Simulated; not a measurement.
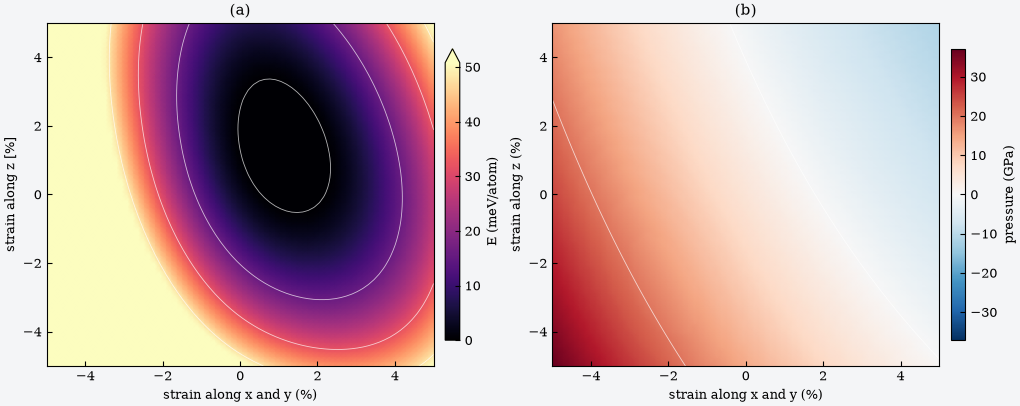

ZnO (P6_3mc, No. 186; 4 atoms in the cell). The cell is strained homogeneously, by one strain along x and y and another along z, with fractional coordinates fixed (x along [1 0 0], z along [0 0 1] of the conventional cell). Coordinates scanned: (1) strain along x and y; (2) strain along z. The scan uses a 5 × 5 grid. Points are written as (first, second). Energies are in meV/atom, from the lowest grid point. The reference cell is the one listed in the database, not relaxed at this level. Computed with an electronic-structure code, DFT PBE, scalar-relativistic, plane waves, PAW. Settings: cutoff 420 eV, k-mesh 12×12×6 in the order of the run's cell vectors, gaussian smearing 0.05 eV, no spin polarisation.

Panel (a) is the energy and panel (b) the computed pressure on the same grid.

In the figure: a smooth colour map with a few white contour lines, one colour for all values above the top of the scale. Between grid points the surface is interpolated.

How does the pressure vary over the map, and what is it at the lowest grid point?

Answer. It runs from −11.2 GPa at (5.0 %, 5.0 %) to 37.1 GPa at (−5.0 %, −5.0 %). At the lowest grid point, (0.0 %, 2.5 %), it is 1.6 GPa.

| strain along z ↓, strain along x and y → | −5.0 | −2.5 | 0.0 | 2.5 | 5.0 |
| --- | --- | --- | --- | --- | --- |
| 5.0 | 16.6 | 6.5 | −1.1 | −6.9 | −11.2 |
| 2.5 | 20.5 | 9.8 | 1.6 | −4.6 | −9.2 |
| 0.0 | 25.1 | 13.7 | 4.9 | −1.7 | −6.7 |
| −2.5 | 30.6 | 18.4 | 9.0 | 1.9 | −3.6 |
| −5.0 | 37.1 | 24.1 | 14.0 | 6.3 | 0.4 |
